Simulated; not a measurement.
# Bi2Te2Se (R-3m): converging the G0W0 gap, part 2 of 2

How do accuracy and time trade against each other in G0W0 on Bi2Te2Se (R-3m)?

G0W0 on r2SCAN, plane waves, PAW. Known limits of the many-body steps: not at the basis limit; mesh may overstate the screening; no spin-orbit coupling.

So far. Step 4 (955 empty bands, screening to 190 eV): Against the run with 4×4×4 mesh, 443 empty bands, screening to 114 eV, the gap moves by +0.07 eV.

### 5. Changing the frequency model: 4×4×4 mesh, 443 empty bands, screening to 114 eV, plasmon pole

A plasmon pole stands in for the full frequency dependence of the screening; this run shows what that costs in accuracy. Bands and cutoff differ from the step before, so it is read against an earlier run that matches them.

Contents of input.yaml:

```yaml
crystal:
  lattice:
    - [2.15335, 1.243237, 9.998467]
    - [-2.15335, 1.243237, 9.998467]
    - [0.0, -2.486474, 9.998467]
  atoms:
    - { symbol: Bi, position: [0.6058320132, 0.6058320132, 0.6058320132] }
    - { symbol: Bi, position: [0.3941679868, 0.3941679868, 0.3941679868] }
    - { symbol: Te, position: [0.2144078156, 0.2144078156, 0.2144078156] }
    - { symbol: Te, position: [0.7855921844, 0.7855921844, 0.7855921844] }
    - { symbol: Se, position: [0.0, 0.0, 0.0] }
kpoints:
  mp_grid: { grid: [4, 4, 4] }
hamiltonian:
  xc: r2scan
scf:
  occupations: { method: fixed }
gw:
  n_empty_bands: 443
  ecut_chi: 114
  qp_bands: [v2, c2]
  qp_kpoints: band_edges
  screening: { model: godby_needs }
```

Run with:

```sh
$ dft run input.yaml --threads 3 --pin off --max-ram 92160MiB --backend cuda --events-out ev --progress --plain --runs-dir out --devices 1 --max-vram 13GiB  # rebuilt from the run's record
```

Numbers of over 12 decimals in the logs are rounded to 6 here.

The log of the run:

```text
GPUs: using 1 of 1 available (devices: 1).
[...]
GPU FFT provider: cuFFT
GPU libraries: cuBLAS 13.8.2, cuFFT 12.4.0, cuSOLVER 12.3.4
Crystal: 5 atoms, lattice volume = 160.603 Å³
Basis set: ecut = 500 eV, 4087 PW (Γ), exchange–correlation on 320×320×320 points (64 copies of the dense FFT grid, shifted against one another)
Bands: 47, of which v1, the nominal top of the filled ones, is band 39 counted from 1 (38 counted from 0)
[...]
2    41     10.6982    -9.8222    -3.2389   -13.0706  0.8026    10.7077    10.7077  root
[...]
8    38      7.9807   -16.0960     1.2940   -14.6114  0.7879     7.7900     7.7902  root
     8    39      8.7176   -15.6849     0.6406   -14.9031  0.7936     8.5763     8.5764  root
     8    40      9.9646    -9.8113    -3.1233   -12.8793  0.8053     9.9093     9.9093  root
     8    41     10.6731   -10.0594    -3.2630   -13.3516  0.8016    10.7023    10.7023  root
[key lines of the parts left out:]
SCF converged after 7 iterations
Free energy (F): -44291.542996 eV
Fermi energy:    9.056196 eV
```

Run time: 77 s. Hardware: 1 × NVIDIA H100 80GB HBM3 (shared by 6 runs) with 3 threads of AMD EPYC 7R13 (Zen 3), shared host; peak memory 4.6 GiB.

This step gave:

| Property | Result |
| --- | --- |
| bands summed | 482 |
| plasmon-pole fit frequency | 25.88 eV |
| RPA ε∞ on this mesh (eigenvalues) | 24.42, 24.42, 32.24 |
| plane waves in the screening matrix | 449 |
| G0W0 gap on the mesh | 0.4180 eV |
| k of the valence top | 0, 0, 0 |
| k of the conduction bottom | 0, 0, 0 |
| starting gap on the mesh | 0.3518 eV |
| least direct G0W0 gap on the computed points | 0.4180 eV |

Against the run with 4×4×4 mesh, 443 empty bands, screening to 114 eV, the gap moves by −0.02 eV.

### 6. Changing the files: 4×4×4 mesh, 443 empty bands, screening to 114 eV, hard PAW files

Other atomic data (hard PAW) test the pseudisation: the cutoff goes from 500 to 820 eV and the valence electrons from 78 to 94, which opens shells that were frozen.

Changes to input.yaml since step 5:

```diff
@@ -15,2 +15,3 @@
   xc: r2scan
+  pseudopotentials: { kind: paw, source: dft }
 scf:
@@ -22,2 +23,2 @@
   qp_kpoints: band_edges
-  screening: { model: godby_needs }
+  screening: { model: contour_deformation }
```

The log of the run:

```text
GPUs: using 1 of 1 available (devices: 1).
[...]
GPU FFT provider: cuFFT
GPU libraries: cuBLAS 13.8.2, cuFFT 12.4.0, cuSOLVER 12.3.4
Crystal: 5 atoms, lattice volume = 160.603 Å³
Basis set: ecut = 820 eV, 8489 PW (Γ), exchange–correlation on 480×480×480 points (64 copies of the dense FFT grid, shifted against one another)
Bands: 57, of which v1, the nominal top of the filled ones, is band 47 counted from 1 (46 counted from 0)
[...]
2    49     11.7184    -9.8469    -3.2362   -13.0957  0.7735    11.7310    11.7310  root
[...]
8    46      8.9984   -16.1078     1.2943   -14.6214  0.7515     8.8060     8.8064  root
     8    47      9.7321   -15.7135     0.6117   -14.9285  0.7655     9.5588     9.5589  root
     8    48     10.9835    -9.8432    -3.1290   -12.9133  0.7832    10.9247    10.9247  root
     8    49     11.6934   -10.0869    -3.2658   -13.3799  0.7709    11.7206    11.7206  root
[key lines of the parts left out:]
SCF converged after 9 iterations
Free energy (F): -51644.738043 eV
Fermi energy:    10.071521 eV
```

Run time: 2 min. Hardware: 1 × NVIDIA H100 80GB HBM3 (shared by 6 runs) with 3 threads; peak memory 7.3 GiB; 3.6 min of CPU time.

This step gave:

```yaml
bands_summed: 490
rpa_eps_infinity_on_this_mesh_eigenvalues: 24.36, 24.36, 31.83
plane_waves_in_the_screening_matrix: 449
g0w0_gap_on_the_mesh: 0.4362 eV
k_of_the_valence_top: 0, 0, 0
k_of_the_conduction_bottom: 0, 0, 0
starting_gap_on_the_mesh: 0.3545 eV
least_direct_g0w0_gap_on_the_computed_points: 0.4362 eV
```

Against the run with 4×4×4 mesh, 443 empty bands, screening to 114 eV, the gap moves by −0.003 eV.

### 7. Side by side

Times are wall times on 1 × NVIDIA H100 80GB HBM3 (shared by 6 runs) with 3 threads of AMD EPYC 7R13 (Zen 3), shared host, good to a factor of about two.

| mesh | files | frequency | bands summed | cutoff (eV) | start (eV) | G0W0 (eV) | time | host memory (GiB) |
| --- | --- | --- | --- | --- | --- | --- | --- | --- |
| 4×4×4 | default PAW | contour deformation | 195 | 57 | 0.352 | 0.361 | 32 s | 2.7 |
| 4×4×4 | default PAW | contour deformation | 482 | 114 | 0.352 | 0.439 | 72 s | 3.4 |
| 4×4×4 | default PAW | contour deformation | 994 | 190 | 0.352 | 0.510 | 2.5 min | 5.4 |
| 4×4×4 | default PAW | plasmon pole | 482 | 114 | 0.352 | 0.418 | 77 s | 4.6 |
| 4×4×4 | hard PAW | contour deformation | 490 | 114 | 0.355 | 0.436 | 2 min | 7.3 |

How the two edges are built up, in eV (the quasiparticle level is the starting level plus Σx plus Σc less Vxc):

```csv
run,edge,start,Σx,Σc,Vxc,Z,QP
195 bands,valence top,9.06,-15.07,0.55,-14.73,0.77,9.26
195 bands,conduction bottom,9.41,-9.83,-2.59,-12.63,0.79,9.62
482 bands,valence top,9.06,-15.07,0.15,-14.73,0.77,8.87
482 bands,conduction bottom,9.41,-9.83,-2.90,-12.63,0.79,9.31
994 bands,valence top,9.06,-15.07,-0.06,-14.73,0.77,8.65
994 bands,conduction bottom,9.41,-9.83,-3.04,-12.63,0.79,9.17
```

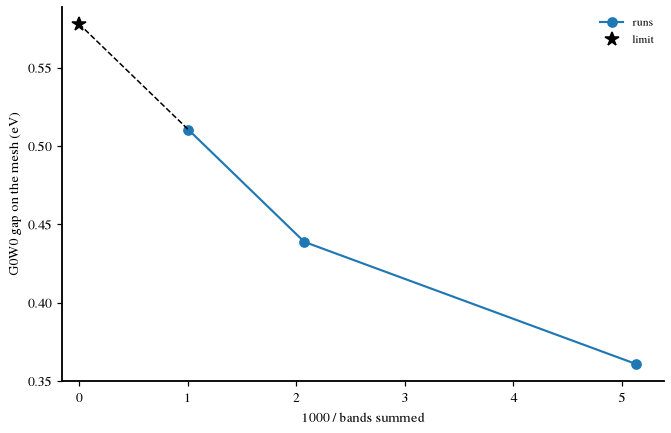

The gap against one over the number of bands; the dashed line carries the two highest rungs to the limit.

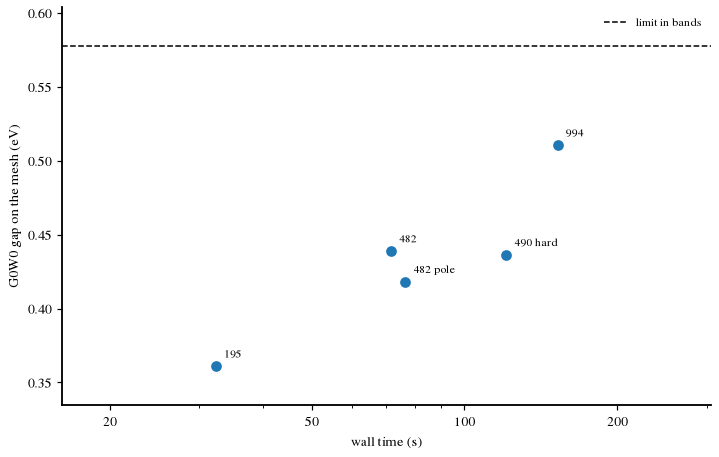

Result against wall time.

### 8. Summary of results

```yaml
195_bands_57_ev: 0.361 eV
482_bands_114_ev: 0.439 eV
994_bands_190_ev: 0.510 eV
estimated_limit_in_bands_and_cutoff: 0.58 eV
mesh_and_start: 4×4×4, r2SCAN
```

**Reading.** A line in one over the bands through the two highest rungs gives 0.58 eV, +0.07 eV from the top rung; the pair below gives 0.49 eV, so the estimate is still climbing. The rungs stand 0.22 eV (195 bands), 0.14 eV (482 bands) and 0.07 eV (994 bands) from it. From 195 to 994 bands the gap moves by +0.15 eV while the time grows 4.7-fold. Σc changes by −0.60 eV at the valence top and −0.45 eV at the conduction bottom, so the levels themselves move more than the gap between them. The plasmon-pole model gives −0.02 eV against contour deformation, 24 % of the correction, and saved no time in this program. Hard PAW files move the gap by −0.003 eV at equal bands and cutoff, +0.003 eV of it in the start. The cheapest rung within 0.1 eV of this estimate is that with 994 bands (2.5 min). The RPA ε∞ on this mesh reaches over 25; with a narrow direct gap a coarse mesh can overstate it, and the correction is then too small. The many-body steps are scalar-relativistic: spin-orbit coupling is not in them.

[Paths, hosts, dates, memory and timing lines, banners, echoed tables and standing remarks are left out of the program output.]

[Logs are printed without paths, hosts, clocks, repeated set-up lines and the standing remarks that a program may print on its own settings, such as how far it seeks lower states.]

[Runs of the session that timed out or met a known fault of the program may be left out.]

[Cells called generated may have been cut or substituted from an entry of the Crystallography Open Database or the Materials Project.]

[Hosts, paths, dates, database ids (printed as entryN), source tags and the programs' standing remarks are cut or masked in the printed files.]
